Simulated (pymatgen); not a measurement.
# X-ray and neutron powder patterns of V₅As₃

V₅As₃ in the tetragonal space group I4/mcm, a = 9.438 Å and c = 4.885 Å (computed by DFT). Both patterns were computed from this one structure by kinematic theory, for Cu Kα₁ radiation (1.5406 Å) and neutrons of 1.622 Å (nuclear scattering alone). The axis Q = 4π sin θ/λ doesn’t depend on the wavelength, so lines of the same planes stand at the same place.

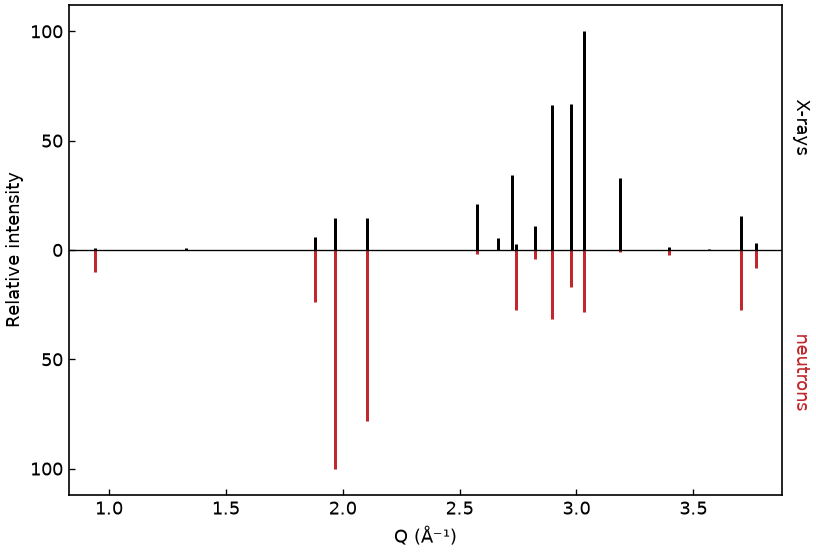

In the range that both cover, (411) (d = 2.073 Å) is the strongest line with X-rays and (211) (d = 3.194 Å) with neutrons. (211) goes from 15 % with X-rays to 100 % with neutrons. (411) goes from 100 % with X-rays to 28 % with neutrons. X-rays scatter from electrons, so As with 33 of them outweighs V with 23, and the atoms' scattering falls off towards high Q. Neutrons scatter from nuclei, without such a fall-off, and with scattering lengths that have nothing to do with the number of electrons: 6.6 fm for As and −0.4 fm for V. The negative sign of V means a phase opposite to that of the other nuclei. Both patterns are scaled to their strongest line in the range shown; lines under about 0.5 % are missing. Whether V₅As₃ takes this structure at room conditions isn't tested here.

Measured cost of the runs behind these results (pymatgen, V5As3), all on 1 thread of AMD EPYC 7R43 (Zen 3), shared host:

| run | wall time |
| --- | --- |
| X-ray powder pattern | 2.5 s |
| neutron powder pattern | 2.6 s |
